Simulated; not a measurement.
# WSiH2+ (quartet): from a generated start to a stationary point

Aim: relax a generated start of WSiH2+ (quartet) and see which bonds hold.

Method: UKS PBE0/def2-TZVP; program: unnamed code, Gaussian basis.

## (1) The system as given

4 atoms, charge 1, spin multiplicity 4.

Atoms are counted from 1 here; the program's logs count them from 0.

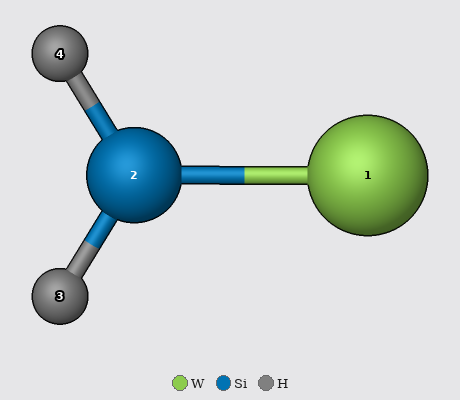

Start geometry, drawn with tungsten green, silicon blue, hydrogen grey; atoms are numbered from 1 in the order of the file.

The start was built by rule and, where that kept it together, relaxed with GFN2-xTB. Sticks and bond lists go by distance. No spin-orbit coupling is included. Elements past krypton take def2 core potentials. 

## (2) Relaxation

File in.yaml:

```yaml
crystal:
  periodic: [false, false, false]
  atoms:
    - {symbol: W, position_ang: [-0.353090, -0.000048, -0.000529]}
    - {symbol: Si, position_ang: [2.104059, 0.000288, 0.003155]}
    - {symbol: H, position_ang: [2.886184, 1.282167, 0.001532]}
    - {symbol: H, position_ang: [2.886526, -1.281377, 0.007124]}
basis:
  gaussian: {orbitals: def2-TZVP}
total_charge: 1
magnetization: {spin_polarized: true, initial_magnetization: 3}
hamiltonian: {xc: pbe0}
relax: {f_tol: 0.004, max_steps: 80}
```

Launch:

```bash
$ dft run in.yaml --threads 1 --pin off --events-out ev --progress --plain --max-ram 2176MiB
```

Standard output:

```text
Functional definition: PBE0
  name "PBE0"
  cite "Adamo & Barone, J. Chem. Phys. 110, 6158 (1999) doi:10.1063/1.478522"
  cite "Perdew, Burke & Ernzerhof, Phys. Rev. Lett. 77, 3865 (1996) doi:10.1103/PhysRevLett.77.3865"
  parent pbe
  parameter a = 0.25
  parameter kappa = 0.804
  parameter beta = 0.06672455060314922
  exchange = (1 - a)*pbe_x(kappa = kappa, mu = beta*pi^2/3) + a*exact_x
  correlation = pbe_c(beta = beta)
756 factors; their error is unknown
mean field evaluation 1: about -9717.4726 eV, gradient 2.2e1 eV
mean field evaluation 2: about -9716.1189 eV, gradient 2.7e1 eV
mean field evaluation 4: about -9720.1147 eV, gradient 3.2e0 eV
mean field evaluation 8: about -9720.3051 eV, gradient 2.8e-1 eV
mean field evaluation 16: about -9720.3445 eV, gradient 6.9e-4 eV
mean field evaluation 32: about -9720.4361 eV, gradient 1.2e-1 eV
mean field evaluation 64: about -9720.5087 eV, gradient 2.6e-2 eV
mean field evaluation 96: about -9720.0580 eV, gradient 3.1e-1 eV
mean field evaluation 128: about -9720.1457 eV, gradient 7.7e-3 eV
mean field evaluation 160: about -9720.4216 eV, gradient 1.6e0 eV
mean field evaluation 192: about -9720.5087 eV, gradient 8.1e-3 eV
mean field evaluation 224: about -9719.2776 eV, gradient 1.3e1 eV
mean field evaluation 256: about -9720.0339 eV, gradient 6.4e-2 eV
mean field evaluation 288: about -9720.3445 eV, gradient 1.3e-3 eV
mean field evaluation 320: about -9720.1892 eV, gradient 2.8e0 eV
mean field evaluation 352: about -9720.2996 eV, gradient 2.5e0 eV
mean field -9720.50870719 eV, -357.2221061916 hartree, gradient 5.2e-6 eV, S^2 4.453650; 19 other end points of the search recorded, 0 dependent functions left out
the calculation of the forces begins
reference -9720.50874021 eV, -357.2221074051 hartree; 16, 13 occupied and 73, 76 virtual orbitals, 756 factors
WARN: the results are in doubt because the forces break the atoms' symmetry
relax step   1: F+E_penalty+E_count = -9720.50870719 eV  Δ(F+E_penalty+E_count) = +0.000e0 eV  max|allowed force component| = 9.807e-1 eV/Å  Δτ_max = 0.0000 Å  (1203 SCF iters, accepted)
these checks for a lower state are left out or cut short: starts, cluster_reference, orbital_swaps, neighbouring_geometries, increment
756 factors; their error is unknown
mean field -9720.56283054 eV, -357.2240951881 hartree, gradient 8.0e-6 eV, S^2 4.263482; 0 other end points of the search recorded, 0 dependent functions left out
the calculation of the forces begins
reference -9720.56286308 eV, -357.2240963842 hartree; 16, 13 occupied and 73, 76 virtual orbitals, 756 factors
relax step   2: F+E_penalty+E_count = -9720.56283054 eV  Δ(F+E_penalty+E_count) = -5.412e-2 eV  max|allowed force component| = 6.729e-1 eV/Å  Δτ_max = 0.0812 Å  (74 SCF iters, accepted)
these checks for a lower state are left out or cut short: starts, cluster_reference, orbital_swaps, neighbouring_geometries, increment
756 factors; their error is unknown
mean field evaluation 384: about -9720.5751 eV, gradient 5.3e-5 eV
mean field -9720.57505152 eV, -357.2245443009 hartree, gradient 6.2e-6 eV, S^2 4.321758; 0 other end points of the search recorded, 0 dependent functions left out
the calculation of the forces begins
reference -9720.57508417 eV, -357.2245455008 hartree; 16, 13 occupied and 73, 76 virtual orbitals, 756 factors
relax step   3: F+E_penalty+E_count = -9720.57505152 eV  Δ(F+E_penalty+E_count) = -1.222e-2 eV  max|allowed force component| = 8.340e-2 eV/Å  Δτ_max = 0.0259 Å  (63 SCF iters, accepted)
these checks for a lower state are left out or cut short: starts, cluster_reference, orbital_swaps, neighbouring_geometries, increment
756 factors; their error is unknown
mean field -9720.57519623 eV, -357.2245496190 hartree, gradient 4.3e-6 eV, S^2 4.325325; 0 other end points of the search recorded, 0 dependent functions left out
the calculation of the forces begins
reference -9720.57522889 eV, -357.2245508191 hartree; 16, 13 occupied and 73, 76 virtual orbitals, 756 factors
relax step   4: F+E_penalty+E_count = -9720.57519623 eV  Δ(F+E_penalty+E_count) = -1.447e-4 eV  max|allowed force component| = 6.341e-3 eV/Å  Δτ_max = 0.0022 Å  (66 SCF iters, accepted)
these checks for a lower state are left out or cut short: starts, cluster_reference, orbital_swaps, neighbouring_geometries, increment
756 factors; their error is unknown
mean field -9720.57519841 eV, -357.2245496990 hartree, gradient 4.9e-6 eV, S^2 4.325303; 0 other end points of the search recorded, 0 dependent functions left out
the calculation of the forces begins
reference -9720.57523107 eV, -357.2245508992 hartree; 16, 13 occupied and 73, 76 virtual orbitals, 756 factors
relax step   5: F+E_penalty+E_count = -9720.57519841 eV  Δ(F+E_penalty+E_count) = -2.179e-6 eV  max|allowed force component| = 8.588e-5 eV/Å  Δτ_max = 0.0003 Å  (50 SCF iters, accepted)
756 factors; their error is unknown
mean field evaluation 416: about -9714.8107 eV, gradient 3.2e1 eV
mean field evaluation 448: about -9720.4365 eV, gradient 3.2e-5 eV
mean field evaluation 480: about -9720.5642 eV, gradient 5.7e-8 eV
mean field evaluation 512: about -9720.3969 eV, gradient 4.4e-2 eV
mean field evaluation 544: about -9716.1075 eV, gradient 2.2e1 eV
mean field evaluation 576: about -9720.3954 eV, gradient 2.3e-1 eV
mean field evaluation 608: about -9720.0927 eV, gradient 1.3e0 eV
mean field evaluation 640: about -9720.4365 eV, gradient 5.6e-3 eV
mean field evaluation 672: about -9720.3299 eV, gradient 3.2e0 eV
mean field evaluation 704: about -9720.3844 eV, gradient 2.4e0 eV
mean field -9720.57519841 eV, -357.2245496990 hartree, gradient 4.9e-6 eV, S^2 4.325303; 16 other end points of the search recorded, 0 dependent functions left out
the calculation of the forces begins
reference -9720.57523107 eV, -357.2245508992 hartree; 16, 13 occupied and 73, 76 virtual orbitals, 756 factors
Total energy: -9720.57523107 eV, -357.2245508992 hartree
Atom 0 at    -0.298529    -0.000024     0.006936 Å, force     0.000034     0.000000     0.000022 eV/Å
Atom 1 at     2.063863     0.000216    -0.027271 Å, force     0.000031    -0.000000    -0.000086 eV/Å
Atom 2 at     2.879007     1.238626     0.013108 Å, force    -0.000033     0.000058     0.000032 eV/Å
Atom 3 at     2.879338    -1.237788     0.018510 Å, force    -0.000033    -0.000058     0.000032 eV/Å
Dipole moment:     0.051958    -0.000062    -0.031497 e Å
```

Wall time 3 min (1 thread of Arm Neoverse V1, shared host); peak memory 0.25 GiB.

Energy and force along the way:

```
step  energy from step 1 (eV)  largest force component (eV/Å)
   1                   0.0000                          0.9807
   2                  -0.0541                          0.6729
   3                  -0.0663                          0.0834
   4                  -0.0665                          0.0063
   5                  -0.0665                          0.0001
```

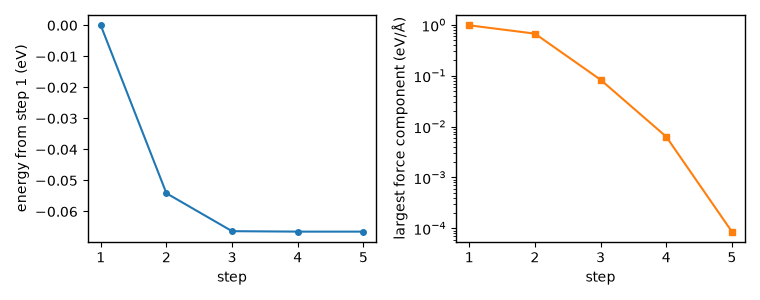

Energy and largest force along the relaxation.

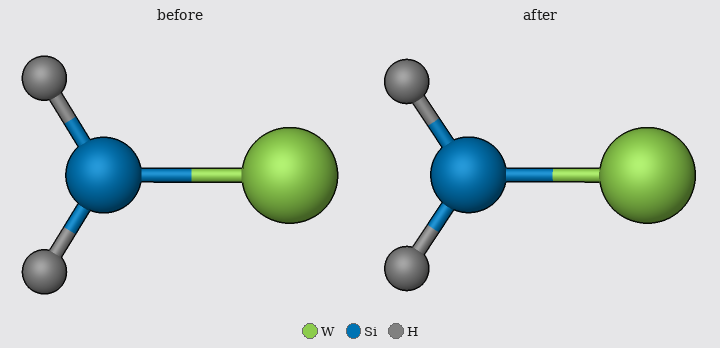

Before and after, at one scale.

Bonds that changed most:

```
  bond  before (Å)  after (Å)  change (Å)
W1–Si2       2.457      2.363      -0.095
Si2–H3       1.502      1.483      -0.018
Si2–H4       1.502      1.483      -0.018
```

Mulliken charges at the end point, from the report:

```
atom  value (e)
  W1       0.74
 Si2       0.09
  H3       0.09
  H4       0.09
```

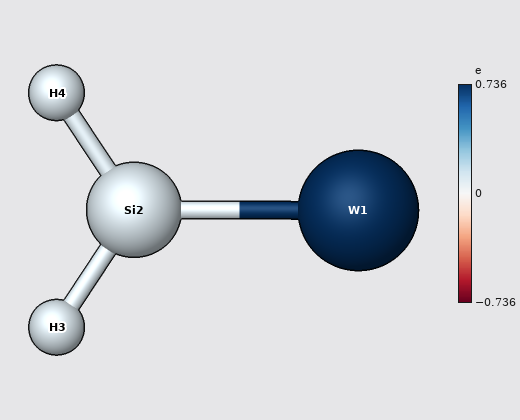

Mulliken charges at the end point, from the report, as colours on the atoms.

At the end: Bond lengths: W1–Si2 2.363 Å, Si2–H3 1.483 Å, Si2–H4 1.483 Å. Angles: W1–Si2–H3 123.3°, W1–Si2–H4 123.3°, H3–Si2–H4 113.2°.

## (3) Outcome

```
                  quantity          value
                     steps              5
             energy gained       0.066 eV
shift from the start (rms)        0.049 Å
              total energy  -9720.5752 eV
                      ⟨S²⟩          4.325
```

In words: The bonds of the start are those of the end. W1–Si2 went from 2.457 to 2.363 Å. The determinant is spin-contaminated (excess 0.58). No vibrations were run, so this is a stationary point, not a proven minimum, and this spin need not be the ground state's.
